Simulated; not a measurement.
# Neighbours in AlAs, shell by shell

AlAs (space group F4̄3m, No. 216), with a = 5.728 Å. The picture shows the structure after relaxing cell and atoms with PBE.

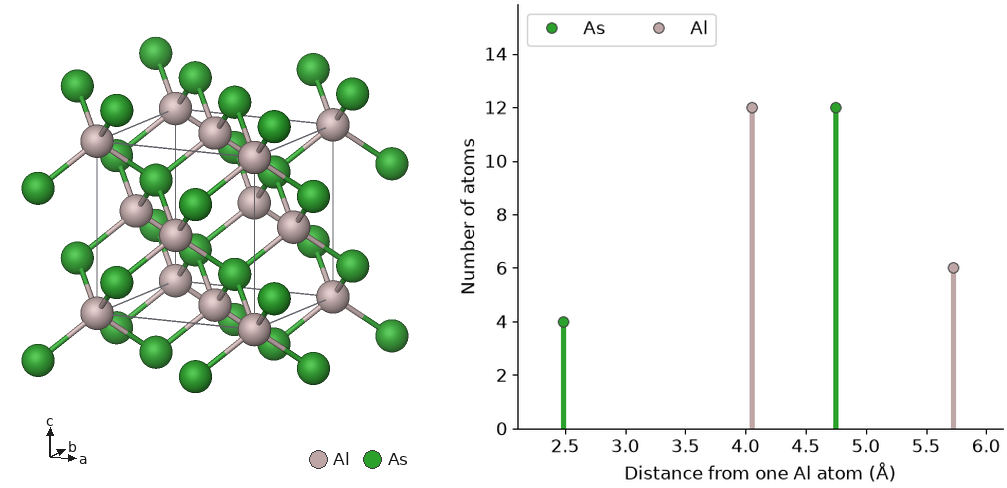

Counting outward from one Al, the atoms come in shells: 4 As at 2.48 Å, 12 Al at 4.05 Å, 12 As at 4.75 Å and 6 Al at 5.73 Å. These are the distances at which a pair distribution function of the crystal peaks. The nearest other Al atoms lie 4.05 Å away, 1.63 times as far as the first shell.

| distance (Å) | element | atoms |
| --- | --- | --- |
| 2.480 | As | 4 |
| 4.050 | Al | 12 |
| 4.749 | As | 12 |
| 5.728 | Al | 6 |

Cost of the run (cell relaxation, PBE, AlAs, 2 atoms, k-mesh 8×8×8, cutoff 420 eV): 65 s of wall time on 4 threads of AMD EPYC 7R13 (Zen 3), shared host.
